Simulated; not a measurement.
# Hf2S: which structure is lowest, part 4 of 4

Aim: relax 2 candidate structures of Hf2S by the same steps and rank them by energy.

DFT PBE, scalar-relativistic, plane waves, PAW. The steps go on from the part before.

### 9 Relaxing cell and atoms (candidate B)

Input file input.yaml:

```yaml
crystal:
  lattice:
    - [0.0, 4.0614192513, 4.0614192513]
    - [4.0614192513, 0.0, 4.0614192513]
    - [4.0614192513, 4.0614192513, 0.0]
  atoms:
    - { symbol: Hf, position: [0.125, 0.125, 0.125] }
    - { symbol: Hf, position: [0.625, 0.125, 0.125] }
    - { symbol: Hf, position: [0.125, 0.125, 0.625] }
    - { symbol: Hf, position: [0.125, 0.625, 0.125] }
    - { symbol: S, position: [0.5, 0.5, 0.5] }
    - { symbol: S, position: [0.75, 0.75, 0.75] }
basis:
  ecutwfc: 420
kpoints:
  mp_grid: { grid: [8, 8, 8] }
hamiltonian:
  xc: pbe
scf:
  occupations: { method: gaussian, width: 0.1 }
output:
  forces: true
  stress: true
  eigenvalues: true
relax:
  adjacent_minimum: "off"
  f_tol: 0.01
  max_steps: 80
  cell: { stress_tol: 0.05 }
```

On the command line:

```
dft run input.yaml --threads 1 --pin off --max-ram 2560MiB --backend cpu --events-out ev --progress --plain --runs-dir out
```

The program printed:

```text
Warning: RAYON_NUM_THREADS=1 ignored (pool sized by the plan → 1); use --threads N
Engine: dft, x86_64-unknown-linux-gnu
Pseudopotentials: kind: paw
Pseudopotential: Hf, paw, valence charge 26, recommended cutoff 420 eV (normal), Hf.paw
Pseudopotential: S, paw, valence charge 6, recommended cutoff 420 eV (normal), S.paw
Functional definition: PBE
  parameter kappa = 0.804
  parameter beta = 0.06672455060314922
  exchange = pbe_x(kappa = kappa, mu = beta*pi^2/3)
  correlation = pbe_c(beta = beta)
Crystal: 6 atoms, lattice volume = 133.987 Å³
Basis set: ecut = 420 eV, 2685 PW (Γ), exchange–correlation on 80×80×80 points (8 copies of the dense FFT grid, shifted against one another)
Bands: 70, of which v1, the nominal top of the filled ones, is band 58 counted from 1 (57 counted from 0)
Symmetry: 48 space group operations
Space group: Fd-3m (ITA 227), of the structure as read, at distance tolerance 5.1e-5 Å
k-points: 29 of 512
Non-local potential: Hf, projectors of the file, l = 0: 3, l = 1: 2, l = 2: 2, l = 3: 3
Non-local potential: S, projectors of the file, l = 0: 2, l = 1: 2, l = 2: 2
PAW form: soft (Blöchl's): semilocal exchange-correlation on the pseudo side does not see the compensation charge
PAW one-centre angular grid: Hf, 590 points (default); XC on 64 Gauss nodes
PAW one-centre angular grid: S, 110 points (default); XC on 64 Gauss nodes
Initial density: superposition of atomic densities (neutral atoms: chi_scale 0, normalization atom), corrected by the library's trained network
Initial wavefunctions: pseudopotential atomic-orbital guess
Functional: x = pbe(κ = 0.804, μ = 0.2195149727645171), c = pbe(β = 0.06672455060314922)
SCF iter   1: F=—  HF=-64686.179669 eV  |F-HF|=—  |Δ(HF+E_count)|=         —  Δρ=5.62e-3  dr2=7.99e-2  ethr=1.77e-3  ⟨swp⟩=5.0  Hψ=6099  notcnv=0  defer=4
preconditioner: auto → Kerker (q_TF=auto, 2.664 Å⁻¹)  [metal: Δε(μ)=0.029 eV  Ē_g=15.954 eV  σ=0.100 eV  W_gap=0.16  n_scr=50 (ndim 8)  ℏωp=33.3 eV  f_vac=0.000  D(μ)=8.49/eV (n_scr^D=88)]
SCF iter   2: F=—  HF=-64686.164405 eV  |F-HF|=—  |Δ(HF+E_count)|=   1.53e-2  Δρ=3.13e-3  dr2=2.18e-2  ethr=6.89e-5  ⟨swp⟩=1.1  Hψ=2352  notcnv=0  defer=9
SCF iter   3: F=—  HF=-64686.160165 eV  |F-HF|=—  |Δ(HF+E_count)|=   4.24e-3  Δρ=6.74e-4  dr2=9.20e-4  ethr=1.88e-5  ⟨swp⟩=2.8  Hψ=3195  notcnv=0  defer=9
SCF iter   4: F=—  HF=-64686.159922 eV  |F-HF|=—  |Δ(HF+E_count)|=   2.44e-4  Δρ=4.32e-4  dr2=1.96e-4  ethr=7.93e-7  ⟨swp⟩=2.0  Hψ=3634  notcnv=0  defer=9
SCF iter   5: F=—  HF=-64686.159863 eV  |F-HF|=—  |Δ(HF+E_count)|=   5.88e-5  Δρ=1.45e-4  dr2=2.35e-5  ethr=1.69e-7  ⟨swp⟩=2.0  Hψ=3086  notcnv=0  defer=9
SCF iter   6: F=—  HF=-64686.159859 eV  |F-HF|=—  |Δ(HF+E_count)|=   4.11e-6  Δρ=2.82e-5  dr2=9.03e-7  ethr=2.02e-8  ⟨swp⟩=2.0  Hψ=3184  notcnv=0  defer=9
SCF iter   7: F=—  HF=-64686.159859 eV  |F-HF|=—  |Δ(HF+E_count)|=   4.01e-7  Δρ=8.93e-6  dr2=1.15e-7  ethr=8.62e-11  ⟨swp⟩=9.3  Hψ=8444  notcnv=0
SCF iter   8: F=-64686.159859 eV  HF=-64686.159859 eV  |F-HF|=1.65e-9  |Δ(HF+E_count)|=   5.34e-9  Δρ=1.96e-6  dr2=5.71e-9  ethr=8.62e-11  ⟨swp⟩=5.2  Hψ=7353  notcnv=0
SCF 1 converged in 8 iterations: F = -64686.159859 eV  dr2 = 5.71e-9
relax step   1: F+E_penalty+E_count = -64686.15985908 eV  Δ(F+E_penalty+E_count) = +0.000e0 eV  max|allowed force component| = 7.710e-18 eV/Å  Δτ_max = 0.0000 Å  P = -0.149 GPa  Ω = 133.987 Å³  (8 SCF iters, dr2 threshold 1.00e-7 eV, accepted)
Crystal: 6 atoms, lattice volume = 133.546 Å³
Basis set: ecut = 420 eV, 2637 PW (Γ), exchange–correlation on 80×80×80 points (8 copies of the dense FFT grid, shifted against one another)
Initial density: handed on by an earlier stage of this run
Initial wavefunctions: those handed on with the density
iter 1 solved again at ethr=1.56e-6 eV; its pass at ethr=3.10e-3 eV (dr2=1.81e-3 eV) is discarded
SCF iter   1: F=—  HF=-64686.160383 eV  |F-HF|=—  |Δ(HF+E_count)|=         —  Δρ=5.73e-4  dr2=1.75e-3  ethr=1.56e-6  ⟨swp⟩=2.0  Hψ=6760  notcnv=0
preconditioner: auto → Kerker (q_TF=auto, 2.665 Å⁻¹)  [metal: Δε(μ)=0.025 eV  Ē_g=15.991 eV  σ=0.100 eV  W_gap=0.14  n_scr=50 (ndim 8)  ℏωp=33.4 eV  f_vac=0.000  D(μ)=7.96/eV (n_scr^D=64)]
SCF iter   2: F=—  HF=-64686.160146 eV  |F-HF|=—  |Δ(HF+E_count)|=   2.38e-4  Δρ=2.56e-4  dr2=3.88e-4  ethr=1.51e-6  ⟨swp⟩=1.2  Hψ=2038  notcnv=0
SCF iter   3: F=—  HF=-64686.160069 eV  |F-HF|=—  |Δ(HF+E_count)|=   7.65e-5  Δρ=9.58e-5  dr2=3.44e-5  ethr=3.35e-7  ⟨swp⟩=2.0  Hψ=2273  notcnv=0
SCF iter   4: F=—  HF=-64686.160045 eV  |F-HF|=—  |Δ(HF+E_count)|=   2.42e-5  Δρ=5.96e-5  dr2=6.46e-6  ethr=2.97e-8  ⟨swp⟩=2.1  Hψ=3305  notcnv=0
SCF iter   5: F=—  HF=-64686.160042 eV  |F-HF|=—  |Δ(HF+E_count)|=   2.98e-6  Δρ=2.11e-5  dr2=5.77e-7  ethr=5.57e-9  ⟨swp⟩=2.0  Hψ=3246  notcnv=0
SCF iter   6: F=-64686.160042 eV  HF=-64686.160042 eV  |F-HF|=1.16e-8  |Δ(HF+E_count)|=   1.06e-7  Δρ=3.83e-6  dr2=1.66e-8  ethr=4.80e-11  ⟨swp⟩=3.9  Hψ=8523  notcnv=0
SCF 2 converged in 6 iterations: F = -64686.160042 eV  dr2 = 1.66e-8
relax step   2: F+E_penalty+E_count = -64686.16004191 eV  Δ(F+E_penalty+E_count) = -1.828e-4 eV  max|allowed force component| = 8.519e-17 eV/Å  Δτ_max = 0.0000 Å  P = +0.069 GPa  Ω = 133.546 Å³  energy of the carried Pulay correction = +7.127e-5 eV  (6 SCF iters, dr2 threshold 5.56e-8 eV, accepted)
Crystal: 6 atoms, lattice volume = 133.685 Å³
iter 1 solved again at ethr=1.56e-7 eV; its pass at ethr=3.10e-3 eV (dr2=1.81e-4 eV) is discarded
SCF iter   1: F=—  HF=-64686.160090 eV  |F-HF|=—  |Δ(HF+E_count)|=         —  Δρ=1.81e-4  dr2=1.75e-4  ethr=1.56e-7  ⟨swp⟩=2.0  Hψ=6767  notcnv=0
preconditioner: auto → Kerker (q_TF=auto, 2.665 Å⁻¹)  [metal: Δε(μ)=0.016 eV  Ē_g=15.986 eV  σ=0.100 eV  W_gap=0.09  n_scr=50 (ndim 8)  ℏωp=33.4 eV  f_vac=0.000  D(μ)=8.06/eV (n_scr^D=64)]
SCF iter   2: F=—  HF=-64686.160076 eV  |F-HF|=—  |Δ(HF+E_count)|=   1.41e-5  Δρ=8.17e-5  dr2=3.90e-5  ethr=1.51e-7  ⟨swp⟩=1.2  Hψ=2038  notcnv=0
SCF iter   3: F=—  HF=-64686.160054 eV  |F-HF|=—  |Δ(HF+E_count)|=   2.26e-5  Δρ=3.02e-5  dr2=3.44e-6  ethr=3.36e-8  ⟨swp⟩=2.0  Hψ=2304  notcnv=0
SCF iter   4: F=—  HF=-64686.160049 eV  |F-HF|=—  |Δ(HF+E_count)|=   4.25e-6  Δρ=1.89e-5  dr2=6.42e-7  ethr=2.96e-9  ⟨swp⟩=2.2  Hψ=3343  notcnv=0
SCF iter   5: F=—  HF=-64686.160049 eV  |F-HF|=—  |Δ(HF+E_count)|=   2.94e-7  Δρ=6.66e-6  dr2=5.70e-8  ethr=5.53e-10  ⟨swp⟩=2.0  Hψ=3246  notcnv=0
SCF iter   6: F=-64686.160049 eV  HF=-64686.160049 eV  |F-HF|=1.20e-9  |Δ(HF+E_count)|=   1.10e-8  Δρ=1.22e-6  dr2=1.67e-9  ethr=1.02e-11  ⟨swp⟩=4.6  Hψ=7352  notcnv=0
SCF 3 converged in 6 iterations: F = -64686.160049 eV  dr2 = 1.67e-9
relax step   3: F+E_penalty+E_count = -64686.16004918 eV  Δ(F+E_penalty+E_count) = -7.280e-6 eV  max|allowed force component| = 3.315e-17 eV/Å  Δτ_max = 0.0000 Å  P = -0.000 GPa  Ω = 133.685 Å³  energy of the carried Pulay correction = +4.878e-5 eV  (6 SCF iters, dr2 threshold 1.19e-8 eV, accepted)
Initial wavefunctions: pseudopotential atomic-orbital guess (no wavefunctions were taken with the density)
iter 1 solved again at ethr=5.71e-9 eV; its pass at ethr=3.10e-3 eV (dr2=6.62e-6 eV) is discarded
SCF iter   1: F=—  HF=-64686.160012 eV  |F-HF|=—  |Δ(HF+E_count)|=         —  Δρ=2.52e-6  dr2=2.67e-9  ethr=5.71e-9  ⟨swp⟩=4.1  Hψ=13175  notcnv=0
preconditioner: auto → Kerker (q_TF=auto, 2.665 Å⁻¹)  [metal: Δε(μ)=0.019 eV  Ē_g=15.987 eV  σ=0.100 eV  W_gap=0.11  n_scr=50 (ndim 8)  ℏωp=33.4 eV  f_vac=0.000  D(μ)=8.04/eV (n_scr^D=64)]
SCF iter   2: F=—  HF=-64686.160006 eV  |F-HF|=—  |Δ(HF+E_count)|=   5.75e-6  Δρ=1.80e-6  dr2=2.39e-9  ethr=2.30e-12  ⟨swp⟩=3.1  Hψ=4532  notcnv=0
SCF iter   3: F=—  HF=-64686.160006 eV  |F-HF|=—  |Δ(HF+E_count)|=  2.18e-10  Δρ=1.03e-6  dr2=7.49e-10  ethr=2.06e-12  ⟨swp⟩=2.0  Hψ=3155  notcnv=0
SCF iter   4: F=—  HF=-64686.160006 eV  |F-HF|=—  |Δ(HF+E_count)|=  4.07e-10  Δρ=4.00e-7  dr2=1.38e-10  ethr=1.00e-12  ⟨swp⟩=1.9  Hψ=2079  notcnv=0
SCF iter   5: F=-64686.160006 eV  HF=-64686.160006 eV  |F-HF|=1.46e-11  |Δ(HF+E_count)|=  7.28e-11  Δρ=1.15e-7  dr2=1.77e-11  ethr=1.00e-12  ⟨swp⟩=4.2  Hψ=7071  notcnv=0
SCF 4 converged in 5 iterations: F = -64686.160006 eV  dr2 = 1.77e-11
relax step   4: F+E_penalty+E_count = -64686.16000614 eV  Δ(F+E_penalty+E_count) = +4.305e-5 eV  max|allowed force component| = 3.084e-17 eV/Å  Δτ_max = 0.0000 Å  P = -0.000 GPa  Ω = 133.685 Å³  stress off target by 2.74e-4 GPa  SCF on the basis re-selected at this cell (its energy is not comparable with the rows above)  (5 SCF iters)
basis re-selected at this cell: Δ(F+E_penalty+E_count) = +4.305e-5 eV, ΔP = -0.000 GPa vs the last step (what re-selecting the basis moved, of the pressure what is left beyond the Pulay correction that the steps carried, after the strain that the cell walked since its last selection, with what the two solves' SCF thresholds leave and, on support functions, any second-order correction that the steps lacked; it is no measure of the basis error at this ecutwfc). This SCF's stress stands 2.74e-4 GPa from its target on what of the cell is left free (relax.cell.stress_tol is 5.00e-2 GPa) and its largest allowed force component is 3.08e-17 eV/Å (relax.f_tol is 1.00e-2 eV/Å): within both
SCF converged after 5 iterations
Free energy (F): -64686.160006 eV
Harris-Foulkes:  -64686.160006 eV  (|F-HF|=1.46e-11)
Internal energy: -64686.119827 eV  (E = F + TS)
E sigma→0 (E₀):  -64686.139917 eV
Entropy (-TS):   -0.040179 eV (-6.697 meV/atom)
Fermi energy:    15.470833 eV
--- Per-component energies (eV) ---
  E_band       = -228.921762
  E_kinetic    = 1918.123241
  E_local      = -26335.820222  (includes V_loc(G=0)·N_el)
  E_nonlocal   = -4918.504438
  E_hartree    = 12337.255564
  E_xc         = -1394.679548
  E_vxc        = -1239.802055  (∫ρ·V_xc dr)
  E_paw        = -28913.623437  (= ΣΔE_a)
  E_vpaw       = 5672.570314  (= ΣTr[D̂ρ^β])
  E_aug_tail   = -0.000002  (compensation charges beyond the density's cutoff)
  E_ewald      = -17378.870985
  E_smearing   = -0.040179  (= −TS)
  E_closure    = 0.000000  (closes the sum)
  Σ components = -64686.160006   (vs F -64686.160006, Δ=0.00e0)
--- Forces (eV/Å), atoms counted from 1 ---
  atom   1  Hf    -0.00000000    -0.00000000     0.00000000
  atom   2  Hf    -0.00000000     0.00000000     0.00000000
  atom   3  Hf    -0.00000000     0.00000000     0.00000000
  atom   4  Hf    -0.00000000     0.00000000    -0.00000000
  atom   5  S      0.00000000     0.00000000    -0.00000000
  atom   6  S      0.00000000    -0.00000000     0.00000000
  max |Σ_I F_I| component: 9.25e-18 eV/Å
--- Stress (GPa, compression-positive) ---
       -0.000274       0.000000       0.000000
        0.000000      -0.000274      -0.000000
        0.000000      -0.000000      -0.000274
  P = ⅓ Tr σ = -0.0003 GPa (-0.003 kbar)
--- Band table (eV; the first three rows and the last of 29) ---
  k-point 0: bands = ["-46.6413", "-46.5002", "-46.5002", "-46.5002", "-16.1767", "-15.7223", "-15.7223", "-15.7223", "-15.5700", "-15.5700", "-15.0093", "-15.0093", "-15.0093", "-14.5485", "-14.5485", "-14.5485", "1.8991", "3.0282", "3.3864", "3.3864", "3.3864", "3.3957", "3.3957", "3.3957", "3.4183", "3.4293", "3.4430", "3.4430", "3.4430", "3.4511", "3.4511", "3.4755", "3.4859", "3.4859", "3.4859", "3.5289", "3.5289", "3.5297", "3.5297", "3.5297", "3.5619", "3.5619", "3.5619", "3.5941", "3.5941", "3.5941", "9.8824", "10.6709", "10.6709", "10.6709", "12.4446", "12.4446", "12.4446", "12.8101", "12.8101", "12.8101", "14.0524", "14.6800", "14.6800", "17.3462", "17.3462", "17.3462", "18.6630", "18.6630", "18.9333", "19.2530", "19.2530", "19.2530", "19.3944", "19.3944"]
  k-point 1: bands = ["-46.6373", "-46.5043", "-46.5002", "-46.5002", "-16.1404", "-15.7113", "-15.7062", "-15.7062", "-15.5612", "-15.5612", "-15.0300", "-15.0300", "-15.0093", "-14.6066", "-14.5559", "-14.5559", "1.9439", "3.0015", "3.3864", "3.3864", "3.3875", "3.3953", "3.3962", "3.3962", "3.4175", "3.4275", "3.4428", "3.4454", "3.4454", "3.4528", "3.4528", "3.4648", "3.4847", "3.4873", "3.4873", "3.5260", "3.5260", "3.5290", "3.5290", "3.5294", "3.5574", "3.5618", "3.5618", "3.5890", "3.5890", "3.5941", "9.9321", "10.7150", "10.7150", "10.7934", "12.0327", "12.3178", "12.3178", "13.0434", "13.0434", "13.1322", "14.4868", "14.7648", "14.7648", "17.0245", "17.0245", "17.1041", "18.5104", "18.5777", "18.5777", "19.1170", "19.1816", "19.1816", "19.3540", "19.5175"]
  k-point 2: bands = ["-46.6267", "-46.5152", "-46.5002", "-46.5002", "-16.0516", "-15.6729", "-15.6729", "-15.6662", "-15.5236", "-15.5236", "-15.0918", "-15.0918", "-15.0092", "-14.7667", "-14.5724", "-14.5724", "2.0632", "2.9226", "3.3863", "3.3863", "3.3904", "3.3921", "3.3972", "3.3972", "3.4152", "3.4157", "3.4418", "3.4521", "3.4521", "3.4571", "3.4571", "3.4575", "3.4820", "3.4915", "3.4915", "3.5170", "3.5170", "3.5284", "3.5284", "3.5288", "3.5454", "3.5614", "3.5614", "3.5756", "3.5756", "3.5941", "9.8388", "10.8270", "10.8270", "11.1608", "12.0359", "12.1818", "12.1818", "13.4118", "13.4275", "13.4275", "15.0553", "15.0553", "15.3285", "16.4126", "16.4880", "16.4880", "17.5650", "18.4255", "18.4255", "18.5075", "18.6025", "18.6025", "19.2603", "19.4846"]
  k-point 28: bands = ["-46.5712", "-46.5712", "-46.5003", "-46.5003", "-15.6524", "-15.6524", "-15.5752", "-15.5752", "-15.3385", "-15.3385", "-15.3067", "-15.3067", "-15.1078", "-15.1078", "-14.6752", "-14.6752", "2.5359", "2.5359", "3.3852", "3.3852", "3.3870", "3.3870", "3.4019", "3.4019", "3.4033", "3.4033", "3.4579", "3.4579", "3.4730", "3.4730", "3.4750", "3.4750", "3.4913", "3.4913", "3.5008", "3.5008", "3.5017", "3.5017", "3.5257", "3.5257", "3.5310", "3.5310", "3.5602", "3.5602", "3.5622", "3.5622", "10.0181", "10.0181", "11.5454", "11.5454", "12.5976", "12.5976", "13.3285", "13.3285", "14.5090", "14.5090", "15.4824", "15.4824", "15.5839", "15.5839", "16.3506", "16.3506", "16.8258", "16.8258", "17.1574", "17.1574", "17.1869", "17.1869", "18.8384", "18.8384"]
--- Relaxed structure (3 steps of the walk, 3 accepted, 1 SCFs on fresh bases) ---
  F+E_penalty+E_count = -64686.16000614 eV   max|allowed force component| = 3.084e-17 eV/Å   (the final SCF, on the basis selected at the relaxed cell)
  cell:  # Å, volume = 133.6849 Å³
    - [-1.4330733842518846e-34, 4.0583619120273635, 4.0583619120273635]
    - [4.0583619120273635, 1.273843008223895e-35, 4.0583619120273635]
    - [4.0583619120273635, 4.0583619120273635, -2.866146768503771e-35]
  atoms:
    - { symbol: Hf, position: [0.125, 0.125, 0.125] }
    - { symbol: Hf, position: [0.6250000000000002, 0.125, 0.125] }
    - { symbol: Hf, position: [0.125, 0.125, 0.6250000000000002] }
    - { symbol: Hf, position: [0.125, 0.6250000000000002, 0.125] }
    - { symbol: S, position: [0.5, 0.5, 0.5] }
    - { symbol: S, position: [0.7500000000000001, 0.7500000000000001, 0.7500000000000001] }
```

Run time: 52 s. Hardware: 1 thread of Intel Xeon Platinum 8375C at 2.90GHz (Ice Lake), shared host; peak memory 0.59 GiB.

Step by step:

| step | energy from step 1 (eV/cell) | largest force component (eV/Å) | pressure (GPa) | volume (Å³) |
| --- | --- | --- | --- | --- |
| 1 | 0.0000 | 0.0000 | -0.15 | 133.99 |
| 2 | -0.0002 | 0.0000 | 0.07 | 133.55 |
| 3 | -0.0002 | 0.0000 | 0.00 | 133.68 |
| 4 | -0.0001 | 0.0000 | 0.00 | 133.68 |

Step 1 is the start. Step 4 repeats the geometry before it on a plane-wave basis chosen anew for that cell, so its energy need not be comparable with the rows above.

Lengths and angles in the start's conventional setting:

|  | before | after | change |
| --- | --- | --- | --- |
| a (Å) | 8.123 | 8.117 | -0.1 % |
| b (Å) | 8.123 | 8.117 | -0.1 % |
| c (Å) | 8.123 | 8.117 | -0.1 % |
| volume (Å³/atom) | 22.33 | 22.28 | -0.2 % |
| shortest distance (Å) | 2.872 | 2.870 | -0.1 % |
| space group (0.01 Å) | Fd-3m | Fd-3m | same |

The run keeps the 48 symmetry operations of the start, so it could not have lowered the symmetry.

### 10 Changed: occupations.method tetrahedron, width left out

input.yaml: that of step 9 with these lines changed.

```diff
@@ -19,7 +19,7 @@
 scf:
-  occupations: { method: gaussian, width: 0.1 }
+  occupations: { method: tetrahedron }
 output:
   forces: true
+  eigenvalues: true
   stress: true
-  eigenvalues: true
 relax:
```

On the command line:

```
dft run input.yaml --threads 1 --pin off --max-ram 2560MiB --backend cpu --events-out ev --progress --plain --runs-dir out
```

The program printed, cut to the lines that bear on the results:

```text
Warning: relax: with tetrahedron occupations the Hellmann–Feynman forces and the energy need not agree along the walk (scf.occupations.method in the input reference, under Limitations); prefer a smearing scheme for the relaxation and re-run the relaxed geometry with tetrahedron [...]
Warning: output.forces, output.stress, relax.cell or npt_langevin: where a Kohn–Sham band that disperses or a degenerate level is filled in part under the method tetrahedron, the forces or the stress that this run publishes need not agree with its energy (scf.occupations.method in the [...]
Warning: RAYON_NUM_THREADS=1 ignored (pool sized by the plan → 1); use --threads N
[...]
[... 1 set-up line as earlier in the session ...]
[...]
--- Relaxed structure (3 steps of the walk, 3 accepted, 1 SCFs on fresh bases) ---
  F+E_penalty+E_count = -64686.13472741 eV   max|allowed force component| = 4.742e-17 eV/Å   (the final SCF, on the basis selected at the relaxed cell)
  cell:  # Å, volume = 133.6569 Å³
    - [-2.0381488131582358e-34, 4.058078896527935, 4.058078896527935]
    - [4.058078896527935, -1.3056890834294948e-34, 4.058078896527935]
    - [4.058078896527935, 4.058078896527935, -6.687675793175461e-35]
  atoms:
    - { symbol: Hf, position: [0.125, 0.125, 0.125] }
    - { symbol: Hf, position: [0.6250000000000001, 0.125, 0.12499999999999994] }
    - { symbol: Hf, position: [0.125, 0.125, 0.6250000000000001] }
    - { symbol: Hf, position: [0.125, 0.6250000000000001, 0.12499999999999994] }
    - { symbol: S, position: [0.5, 0.5, 0.5] }
    - { symbol: S, position: [0.75, 0.75, 0.75] }
```

Wall time 53 s (1 thread of Intel Xeon Platinum 8375C at 2.90GHz (Ice Lake), shared host); peak memory 0.58 GiB.

| run | ending | energy change | pressure (GPa) | gap (eV) | force (eV/Å) | cycles | time |
| --- | --- | --- | --- | --- | --- | --- | --- |
| step 9 | converged | 0 | 0.0 | 0.00 | 0.00 | - | 52 s |
| variant | converged | +0.9 meV/atom (σ→0) | 0.0 | 0.00 | 0.00 | 31 | 53 s |

Changing the smearing moves the energy by +0.9 meV/atom (σ→0 values).

### 11 Results

What follows sums up all 4 parts.

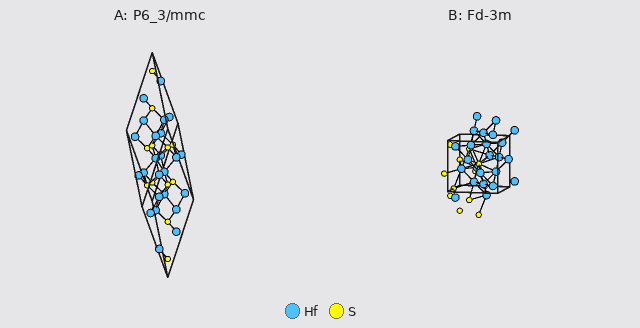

The relaxed structures, one cell each, at one scale.

Formation energies count from the elements, computed with the same settings in runs not shown here.

| candidate | start | space group at the end | atoms | volume (Å³/atom) | energy above the lowest (meV/atom) | gap on the mesh (eV) | formation energy (eV/atom) |
| --- | --- | --- | --- | --- | --- | --- | --- |
| A | structure listed in a database for this formula (P6_3/mmc, No. 194) | P6_3/mmc | 6 | 19.56 | 0.0 | 0.00 | -1.025 |
| B | cubic Laves (C15) type (Fd-3m, No. 227) | Fd-3m | 6 | 22.28 | 1596.1 | 0.00 | +0.571 |

A (P6_3/mmc) is lowest, 1596 meV/atom under B. Other structures, not tried here, may lie lower. With -1.03 eV/atom the lowest lies under the elements, which doesn't yet make it stable against other compounds of them. Spin-orbit coupling is left out for Hf.
